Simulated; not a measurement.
Geometry relaxation of Ti₂₄SeO₁₅ (part 1 of 3)

The run: geometry relaxation of Ti₂₄SeO₁₅ (defect cell, 40 atoms in the cell). Method and program: DFT PBE, scalar-relativistic, plane waves, PAW, spin-polarised.

The structure derives from a Materials Project entry. Figures and captions count atoms from 1; the log counts them from 0 in places.

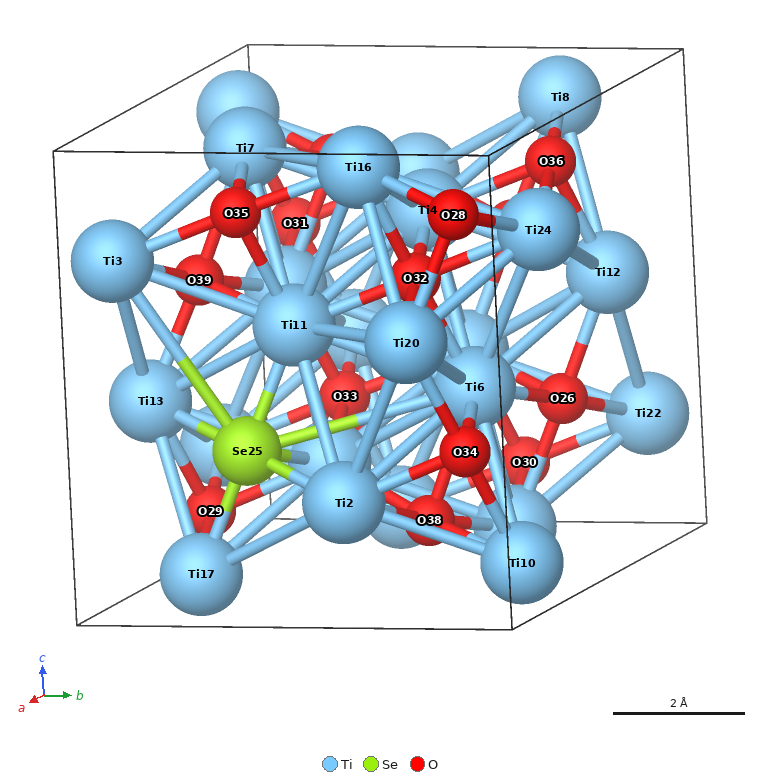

Figure 1. The starting structure (ball-and-stick view of the cell of the calculation, seen slightly off an axis; atoms are numbered from 1 in the order of the input). An atom can appear more than once, as a periodic image.

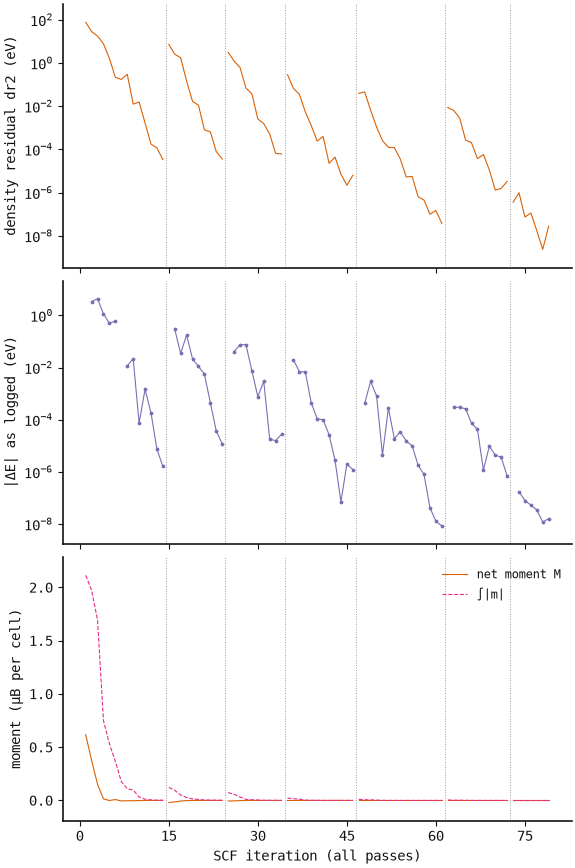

Figure 2. Convergence of the self-consistent field: density residual dr2, size of the energy change and magnetic moment against the SCF iteration. The dotted lines part the SCF passes of the relaxation: geometry steps, rejected trials and re-solves on a re-selected basis. The 7 passes take 7 to 15 iterations each, 79 in all. The net moment goes from 0.6 to 0.0 μB per cell, and ∫|m| falls to zero.

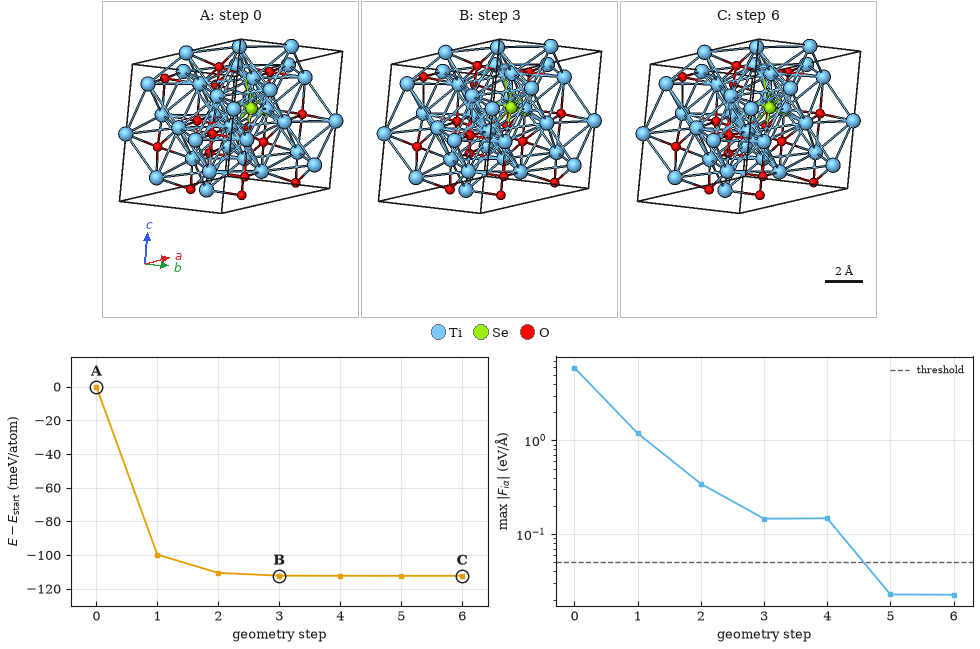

Figure 3. Frames of the relaxation (ball-and-stick view of the cell of the calculation (origin shifted), seen at an oblique angle) above the curves, on which the letters mark them (the first geometry is step 0 here and step 1 in the log).

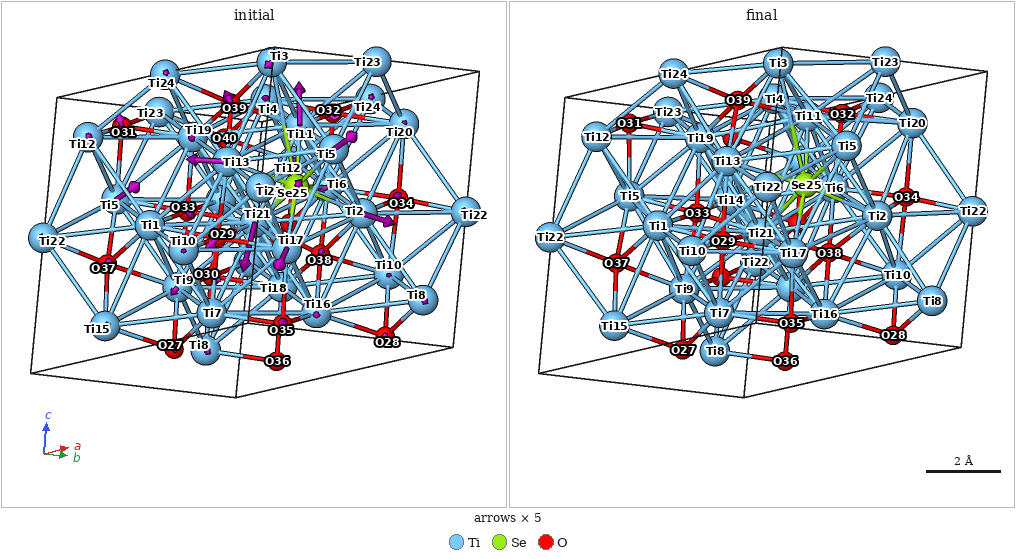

Figure 4. Before (left) and after (right) the relaxation, at one scale (ball-and-stick view of the cell of the calculation (origin shifted), seen at an oblique angle). The pink arrows give the displacements, magnified 5 times. The atom that moves furthest is Ti21 (0.31 Å). By element the largest moves are Ti 0.31 Å, O 0.11 Å, Se 0.06 Å. The lattice vectors keep their values. Among the contacts that change: Ti11–Ti21 2.920 → 3.416 Å, Ti5–Ti13 2.994 → 3.417 Å, Ti2–Ti17 3.019 → 3.417 Å, Ti5–Ti11 2.948 → 3.327 Å. Among the angles that change: Ti2–O38–Ti21 88.2° → 102.0°, Ti5–O37–Ti17 90.3° → 102.0°, Ti11–O32–Ti16 91.8° → 82.4°. After 6 geometry steps the energy has fallen by 112 meV per atom. Largest force component: 5.9 eV/Å at the start, 0.023 eV/Å at the end. (Atoms are counted from 1 in the order of the input.)

The input that produced these results follows, with the program's output.

The input:
```yaml
crystal:
  lattice:
    - [-5.102133, -2.945718, 4.953795]
    - [5.102133, -2.945718, 4.953795]
    - [0.0, 5.891435, 4.953795]
  atoms:
    - { symbol: Ti, position: [0.4154, 0.0846, 0.25] }
    - { symbol: Ti, position: [0.917158503, 0.5895322843, 0.2460224789], spin: 0.5 }
    - { symbol: Ti, position: [0.9154, 0.0846, 0.75] }
    - { symbol: Ti, position: [0.4154, 0.5846, 0.75] }
    - { symbol: Ti, position: [0.0843614651, 0.2504109912, 0.4187288219], spin: 0.5 }
    - { symbol: Ti, position: [0.5846, 0.75, 0.4154] }
    - { symbol: Ti, position: [0.5846, 0.25, 0.9154] }
    - { symbol: Ti, position: [0.0846, 0.75, 0.9154] }
    - { symbol: Ti, position: [0.25, 0.4154, 0.0846] }
    - { symbol: Ti, position: [0.75, 0.9154, 0.0846] }
    - { symbol: Ti, position: [0.7494352959, 0.4188144396, 0.5810409705], spin: 0.5 }
    - { symbol: Ti, position: [0.25, 0.9154, 0.5846] }
    - { symbol: Ti, position: [0.7536236846, 0.0819219558, 0.418578], spin: 0.5 }
    - { symbol: Ti, position: [0.25, 0.5846, 0.4154] }
    - { symbol: Ti, position: [0.25, 0.0846, 0.9154] }
    - { symbol: Ti, position: [0.75, 0.5846, 0.9154] }
    - { symbol: Ti, position: [0.9082590269, 0.2499474625, 0.0894514913], spin: 0.5 }
    - { symbol: Ti, position: [0.4154, 0.75, 0.0846] }
    - { symbol: Ti, position: [0.4154, 0.25, 0.5846] }
    - { symbol: Ti, position: [0.9154, 0.75, 0.5846] }
    - { symbol: Ti, position: [0.5894774156, 0.4114509911, 0.2572851605], spin: 0.5 }
    - { symbol: Ti, position: [0.0846, 0.9154, 0.25] }
    - { symbol: Ti, position: [0.0846, 0.4154, 0.75] }
    - { symbol: Ti, position: [0.5846, 0.9154, 0.75] }
    - { symbol: Se, position: [0.8398652497, 0.337913175, 0.3351815807], spin: 0.5 }
    - { symbol: O, position: [0.337461, 0.837461, 0.337461] }
    - { symbol: O, position: [0.337461, 0.337461, 0.837461] }
    - { symbol: O, position: [0.837461, 0.837461, 0.837461] }
    - { symbol: O, position: [0.6610406595, 0.1643568233, 0.1662700454] }
    - { symbol: O, position: [0.162539, 0.662539, 0.162539] }
    - { symbol: O, position: [0.162539, 0.162539, 0.662539] }
    - { symbol: O, position: [0.662539, 0.662539, 0.662539] }
    - { symbol: O, position: [0.337461, 0.337461, 0.337461] }
    - { symbol: O, position: [0.837461, 0.837461, 0.337461] }
    - { symbol: O, position: [0.837461, 0.337461, 0.837461] }
    - { symbol: O, position: [0.337461, 0.837461, 0.837461] }
    - { symbol: O, position: [0.1595529408, 0.1594009103, 0.1631425058] }
    - { symbol: O, position: [0.6623201575, 0.6669221182, 0.1515997685] }
    - { symbol: O, position: [0.6638968176, 0.1649709381, 0.6544747403] }
    - { symbol: O, position: [0.162539, 0.662539, 0.662539] }
magnetization:
  spin_polarized: true
basis:
  ecutwfc: 420
  fft_grid_basis: typed
kpoints:
  mp_grid: { grid: [3, 3, 3] }
hamiltonian:
  xc: pbe
  pseudopotentials: { kind: paw }
scf:
  occupations: { method: gaussian, width: 0.05 }
output:
  forces: true
  stress: false
  eigenvalues: false
  bader: false
  write_density: false
  volumetric_format: npy
  populations: true
relax:
  adjacent_minimum: "off"
  max_steps: 30
  f_tol: 0.05
```

Command:
```bash
dft run input.yaml --threads 4 --pin off --max-ram 10240MiB --backend cpu --events-out ev --progress --plain --runs-dir out
```

Output:
```
settings of this run that can trade accuracy for cost: output.eigenvalues: false. Do not mix this run's numbers with those of runs without the same settings; the input reference describes each key
Engine: dft, x86_64-unknown-linux-gnu
Pseudopotentials: kind: paw
Pseudopotential: Ti, paw, valence charge 12, recommended cutoff 420 eV (normal), Ti.paw
Pseudopotential: Se, paw, valence charge 16, recommended cutoff 420 eV (normal), Se.paw
Pseudopotential: O, paw, valence charge 6, recommended cutoff 420 eV (normal), O.paw
Functional definition: PBE
  parameter kappa = 0.804
  parameter beta = 0.06672455060314922
  exchange = pbe_x(kappa = kappa, mu = beta*pi^2/3)
  correlation = pbe_c(beta = beta)
Crystal: 40 atoms, lattice volume = 446.717 Å³
Basis set: ecut = 420 eV, 8729 PW (Γ), exchange–correlation on 108×108×108 points (8 copies of the dense FFT grid, shifted against one another)
Bands: 239, of which v1, the nominal top of the filled ones, is band 197 counted from 1 (196 counted from 0)
Symmetry: 1 space group operations
Space group: P1 (ITA 1), of the structure as read, at distance tolerance 7.6e-5 Å
Magnetic group: BNS 1.1 (UNI 1), of the structure as read, at distance tolerance 7.6e-5 Å
k-points: 14 of 27 (time reversal used)
Non-local potential: Ti, projectors of the file, l = 0: 3, l = 1: 2, l = 2: 3, l = 3: 1
Non-local potential: Se, projectors of the file, l = 0: 2, l = 1: 2, l = 2: 3, l = 3: 1
Non-local potential: O, projectors of the file, l = 0: 2, l = 1: 2, l = 2: 1
PAW form: soft (Blöchl's): semilocal exchange-correlation on the pseudo side does not see the compensation charge
PAW one-centre angular grid: Ti, 590 points (default); XC on 64 Gauss nodes
PAW one-centre angular grid: Se, 590 points (default); XC on 64 Gauss nodes
PAW one-centre angular grid: O, 110 points (default); XC on 64 Gauss nodes
Initial density: superposition of atomic densities (chi_scale 0.1, normalization cell, long waves kept (reshape's long-wave potential 0.28 eV rms))
Starting moments: Σ|m| = 3.5 μB on 7 of 40 sites
Initial wavefunctions: pseudopotential atomic-orbital guess
Functional: x = pbe(κ = 0.804, μ = 0.2195149727645171), c = pbe(β = 0.06672455060314922)
SCF iter   1: F=—  HF=-74007.581602 eV  |F-HF|=—  |Δ(HF+E_count)|=         —  Δρ=6.09e-2 (↑5.78e-2 ↓6.09e-2)  dr2=7.73e1  dr2_m=2.94e-1  M=0.617 μB ∫|m|=2.113 μB  β_m=0.30  ethr=3.10e-3  ⟨swp⟩=5.2  Hψ=22889  notcnv=0  defer=6
Mixer restart at iter 1: flushing history
preconditioner: auto → Kerker (q_TF=auto, 2.672 Å⁻¹)  [metal: Δε(μ)=0.009 eV  Ē_g=8.213 eV  σ=0.050 eV  W_gap=0.10  n_scr=142 (ndim 8)  ℏωp=24.3 eV  f_vac=0.000  D(μ)=13.32/eV (n_scr^D=92)]
spin=Collinear: Kerker preconditioning applied to the charge; magnetization (m = ρ↑ − ρ↓) channel mixes plain (no charge-response kernel on spin).
SCF iter   2: F=—  HF=-74004.183110 eV  |F-HF|=—  |Δ(HF+E_count)|=    3.40e0  Δρ=2.74e-2 (↑2.24e-2 ↓2.74e-2)  dr2=2.83e1  dr2_m=1.83e-1  M=0.374 μB ∫|m|=1.973 μB  β_m=0.39  ethr=3.10e-3  ⟨swp⟩=3.0  Hψ=10827  notcnv=0  defer=942
SCF iter   3: F=—  HF=-74008.520251 eV  |F-HF|=—  |Δ(HF+E_count)|=    4.34e0  Δρ=1.63e-2 (↑1.26e-2 ↓1.63e-2)  dr2=1.75e1  dr2_m=7.72e-2  M=0.150 μB ∫|m|=1.690 μB  β_m=0.69  ethr=3.10e-3  ⟨swp⟩=2.2  Hψ=9655  notcnv=0  defer=935
SCF iter   4: F=—  HF=-74007.377116 eV  |F-HF|=—  |Δ(HF+E_count)|=    1.14e0  Δρ=1.59e-2 (↑1.59e-2 ↓1.54e-2)  dr2=7.62e0  dr2_m=9.42e-3  M=0.014 μB ∫|m|=0.747 μB  β_m=0.60  ethr=3.10e-3  ⟨swp⟩=3.0  Hψ=9236  notcnv=0  defer=952
SCF iter   5: F=—  HF=-74006.883461 eV  |F-HF|=—  |Δ(HF+E_count)|=   4.94e-1  Δρ=7.61e-3 (↑7.61e-3 ↓6.74e-3)  dr2=1.61e0  dr2_m=5.06e-3  M=-0.001 μB ∫|m|=0.531 μB  β_m=0.61  ethr=1.94e-3  ⟨swp⟩=3.0  Hψ=8927  notcnv=0  defer=961
SCF iter   6: F=—  HF=-74007.485190 eV  |F-HF|=—  |Δ(HF+E_count)|=   6.02e-1  Δρ=2.83e-3 (↑2.83e-3 ↓2.42e-3)  dr2=2.17e-1  dr2_m=2.10e-3  M=0.008 μB ∫|m|=0.366 μB  β_m=0.65  ethr=4.08e-4  ⟨swp⟩=2.5  Hψ=8195  notcnv=0  defer=961
SCF iter   7: F=—  HF=-74007.516430 eV  |F-HF|=—  |Δ(HF+E_count)|=         —  Δρ=2.38e-3 (↑2.38e-3 ↓2.28e-3)  dr2=1.73e-1  dr2_m=1.72e-3  M=-0.005 μB ∫|m|=0.176 μB  β_m=0.65  ethr=5.51e-5  ⟨swp⟩=2.0  Hψ=11947  notcnv=0  defer=961
Mixer restart at iter 7: flushing history
SCF iter   8: F=—  HF=-74007.528084 eV  |F-HF|=—  |Δ(HF+E_count)|=   1.17e-2  Δρ=2.94e-3 (↑2.92e-3 ↓2.94e-3)  dr2=3.01e-1  dr2_m=6.07e-4  M=-0.003 μB ∫|m|=0.110 μB  β_m=0.48  ethr=4.38e-5  ⟨swp⟩=2.0  Hψ=12423  notcnv=0  defer=961
SCF iter   9: F=—  HF=-74007.506134 eV  |F-HF|=—  |Δ(HF+E_count)|=   2.20e-2  Δρ=7.30e-4 (↑6.95e-4 ↓7.30e-4)  dr2=1.25e-2  dr2_m=4.71e-4  M=-0.003 μB ∫|m|=0.097 μB  β_m=0.74  ethr=4.38e-5  ⟨swp⟩=2.0  Hψ=7772  notcnv=0  defer=961
SCF iter  10: F=—  HF=-74007.506209 eV  |F-HF|=—  |Δ(HF+E_count)|=   7.45e-5  Δρ=7.27e-4 (↑7.27e-4 ↓6.97e-4)  dr2=1.55e-2  dr2_m=4.14e-5  M=-0.001 μB ∫|m|=0.032 μB  β_m=0.74  ethr=3.17e-6  ⟨swp⟩=2.0  Hψ=8907  notcnv=0  defer=961
SCF iter  11: F=—  HF=-74007.504746 eV  |F-HF|=—  |Δ(HF+E_count)|=   1.46e-3  Δρ=2.47e-4 (↑2.47e-4 ↓2.34e-4)  dr2=1.68e-3  dr2_m=3.02e-6  M=-0.000 μB ∫|m|=0.011 μB  β_m=0.62  ethr=3.17e-6  ⟨swp⟩=2.0  Hψ=7624  notcnv=0  defer=961
SCF iter  12: F=—  HF=-74007.504560 eV  |F-HF|=—  |Δ(HF+E_count)|=   1.86e-4  Δρ=6.23e-5 (↑6.23e-5 ↓6.18e-5)  dr2=1.76e-4  dr2_m=5.00e-7  M=-0.000 μB ∫|m|=0.005 μB  β_m=0.66  ethr=4.27e-7  ⟨swp⟩=2.0  Hψ=8761  notcnv=0  defer=961
SCF iter  13: F=—  HF=-74007.504567 eV  |F-HF|=—  |Δ(HF+E_count)|=   7.42e-6  Δρ=6.07e-5 (↑5.87e-5 ↓6.07e-5)  dr2=1.17e-4  dr2_m=1.43e-7  M=0.000 μB ∫|m|=0.002 μB  β_m=0.54  ethr=4.46e-8  ⟨swp⟩=2.0  Hψ=8157  notcnv=0  defer=961
SCF iter  14: F=-74007.504534 eV  HF=-74007.504565 eV  |F-HF|=3.12e-5  |Δ(HF+E_count)|=   1.63e-6  Δρ=3.33e-5 (↑2.55e-5 ↓3.33e-5)  dr2=3.41e-5  dr2_m=1.19e-7  M=0.000 μB ∫|m|=0.002 μB  ethr=1.59e-8  ⟨swp⟩=2.0  Hψ=17079  notcnv=0
WARN: the starting moments were not kept: the SCF closed with an absolute magnetisation of 1.9e-3 μB, where they sum to 3.5 μB in size (7 sites). That is at most 0.1 of that sum. Measured as dr2_m measures the in/out step, that magnetisation stands 9.1e-8 eV from none, at or under the dr2_threshold of 6.3e-5 eV: it is no larger than a step whose dr2_m would equal this threshold. The system may hold no moment; this SCF shows only that its start led to no more than that. To try another start: raise the starting moments (crystal.atoms[].spin, magnetization.per_species, magnetization.initial_magnetization, or on a non-collinear deck that types none of these the spinor_matrix: blocks that start its atoms; where the total moment is fixed, keep their sum and leave initial_magnetization as it is; typed ones take the place of any that the run laid by itself, positive ones on a crystal's lanthanoids without a Hubbard term where scf.initial_density.shell_occupations: [] is typed) or, if the notice of its spin-set hold's release reads "site moments contracting" or "site moments show no strong build", lengthen the hold (scf.mixing.spin_hold: { on: { confirm: 4 } }). Each may lead to a state that holds a moment. A second SCF, from the converged charge density, with the starting moments and any scf.initial_density.shell_occupations laid on it anew, would have followed, and was not run: the deck does not ask for one (magnetization.retry_lost_moments is false, the default). To let it run, set magnetization.retry_lost_moments: true and run the deck again, where that key's refused combinations let it; where memory then withholds it, that run's warning says so.
SCF 1 converged in 14 iterations: F = -74007.504534 eV  dr2 = 3.41e-5
  greatest PAW one-centre occupation: 1.000 electrons in one spin orbital (limit 2), on the Se atom at site 24 (counted from 0), in its partial waves of l = 2
relax step   1: F+E_penalty+E_count = -74007.50453424 eV  Δ(F+E_penalty+E_count) = +0.000e0 eV  max|allowed force component| = 5.937e0 eV/Å  Δτ_max = 0.0000 Å  (14 SCF iters, dr2 threshold 6.25e-5 eV, accepted)
Initial density: handed on by an earlier stage of this run
Starting moments: Σ|m| = 3.5 μB on 7 of 40 sites; this step starts from the density that it was given
Initial wavefunctions: those handed on with the density
iter 1 solved again at ethr=1.84e-3 eV; its pass at ethr=3.10e-3 eV (dr2=7.26e0 eV) is discarded
```

Run time: the run behind this (40 atoms in its input) needed 13 min of wall time on 4 threads of Intel Xeon Platinum 8488C (Sapphire Rapids), with a peak memory of 3.7 GiB. The host was shared with other jobs. The program was a development build.
